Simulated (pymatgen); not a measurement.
# CdI₂: X-ray powder diffraction

CdI₂ (space group P3̄m1, No. 164); a = 4.289 Å and c = 21.847 Å (computed by DFT). The X-ray powder pattern was calculated from the crystal structure from 2° to 25° for Mo Kα₁ radiation (0.7093 Å) (kinematic theory, neutral, spherical atoms, the atoms at rest). Only the 25 strongest lines are included.

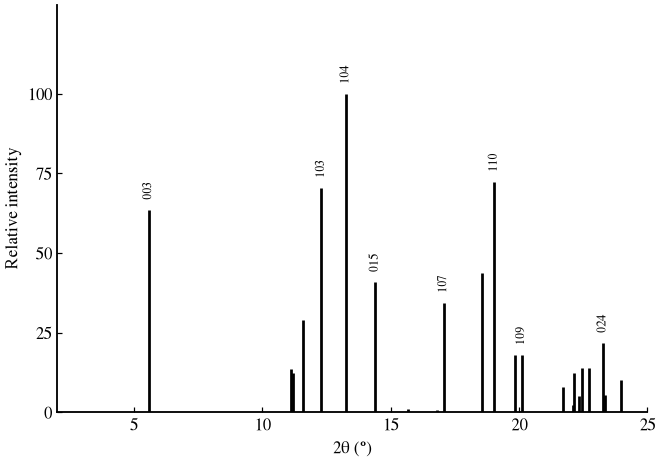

The highest line, (104), stands at 2θ = 13.26° (d = 3.071 Å). The next strongest, (110) at 19.04°, reaches 72 % of it. The first line, (003) at 5.58°, comes from the widest-spaced planes that reflect noticeably, 7.282 Å apart. (011) and (006) lie only 0.06° apart near 11.1°, so a laboratory diffractometer would show them as one peak.

Run time: 2.2 s on 1 thread of Arm Neoverse N1, shared host (pymatgen, X-ray powder pattern, CdI2).
